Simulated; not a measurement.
Run report: C2H3BO, single-point calculation

- system: C2H3BO
- method: RKS wB97M-V/def2-TZVPP

The geometry comes from this level: PBE0-D4/def2-TZVP.

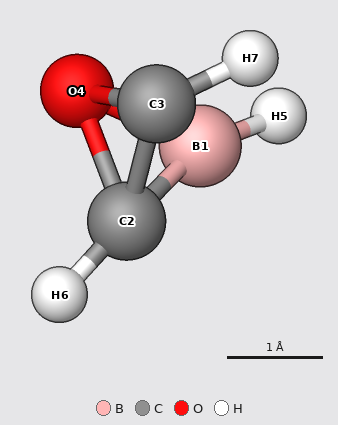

Figure 1. The structure as given in the input (ball-and-stick view, seen at a tilt; atoms are numbered from 1 in the order of the input).

**Input file**
```yaml
crystal:
  periodic: [false, false, false]
  atoms:
    - {symbol: B, position_ang: [-0.624579, 0.536316, -0.761581]}
    - {symbol: C, position_ang: [0.169995, 0.539330, 0.463967]}
    - {symbol: C, position_ang: [0.200139, -0.870334, 0.030432]}
    - {symbol: O, position_ang: [0.805355, 0.161399, -0.903237]}
    - {symbol: H, position_ang: [-1.513132, 0.697945, -1.514202]}
    - {symbol: H, position_ang: [0.775120, 1.027710, 1.209017]}
    - {symbol: H, position_ang: [-0.717393, -1.262648, -0.471629]}
basis:
  gaussian: {orbitals: def2-TZVPP}
hamiltonian: {xc: {name: wB97M-V}}
```

Machine: 2 threads of Arm Neoverse V1, 23 GiB of memory available, shared host.

Command:
```bash
dft run in.yaml --threads 2 --pin off --events-out ev --progress --plain --max-ram 4352MiB
```

**Output**
```
Functional definition: wB97M-V
  name "wB97M-V"
  cite "Mardirossian & Head-Gordon, J. Chem. Phys. 144, 214110 (2016) doi:10.1063/1.4952647"
  cite "Becke, J. Chem. Phys. 107, 8554 (1997) doi:10.1063/1.475007"
  cite "Vydrov & Van Voorhis, J. Chem. Phys. 133, 244103 (2010) doi:10.1063/1.3521275"
  # Of w^i u^j: cxij and so on, Table III.
  parameter omega = 0.3/bohr
  parameter cx = 0.15
  parameter cx01 = 1.007
  parameter cx10 = 0.259
  parameter css00 = 0.443
  parameter css04 = -1.437
  parameter css10 = -4.535
  parameter css20 = -3.390
  parameter css43 = 4.278
  parameter cos00 = 1.000
  parameter cos10 = 1.358
  parameter cos20 = 2.924
  parameter cos21 = -8.812
  parameter cos60 = -1.390
  parameter cos61 = 9.142
  parameter b = 6.0
  parameter c = 0.01
  gx(w, u) = 1 - cx + cx01*u + cx10*w
  gss(w, u) = css00 + css04*u^4 + css10*w + css20*w^2 + css43*w^4*u^3
  gos(w, u) = cos00 + cos10*w + (cos20 + cos21*u)*w^2 + (cos60 + cos61*u)*w^6
  exchange = spin_sum(e_x_unif_sr(omega)*gx(b97_w, b97_u_x)) + cx*exact_x_sr(omega) + exact_x_lr(omega)
  correlation = spin_sum(e_c_pw_mod_same_spin*gss(b97_w, b97_u_same))
      + integral(e_c_pw_mod_opposite_spin*gos(b97_w_opposite, b97_u_opposite)) + vv10(b, c)
857 factors; their error is unknown
214 factors; integrals over basis functions are off by at most 9.7e-6 eV
mean field evaluation 1: about -4839.2457 eV, gradient 3.2e1 eV
mean field evaluation 2: about -4840.1121 eV, gradient 2.8e1 eV
mean field evaluation 4: about -4841.5773 eV, gradient 2.7e0 eV
mean field evaluation 8: about -4841.5978 eV, gradient 7.3e-2 eV
mean field evaluation 16: about -4841.5888 eV, gradient 1.1e-4 eV
mean field -4841.58875320 eV, -177.9251049335 hartree, gradient 3.0e-5 eV, S^2 0.000000; 0 other end points of the search recorded, 0 dependent functions left out
reference -4841.58879707 eV, -177.9251065455 hartree; 14, 14 occupied and 152, 152 virtual orbitals, 857 factors
Total energy: -4841.58879707 eV, -177.9251065455 hartree
```

**Results in brief**

- outcome: converged
- total energy: −4841.5888 eV
- SCF solution under orbital rotations: stable
- wall time: 6.5 s (CPU time 12 s)
- peak memory: 0.36 GiB
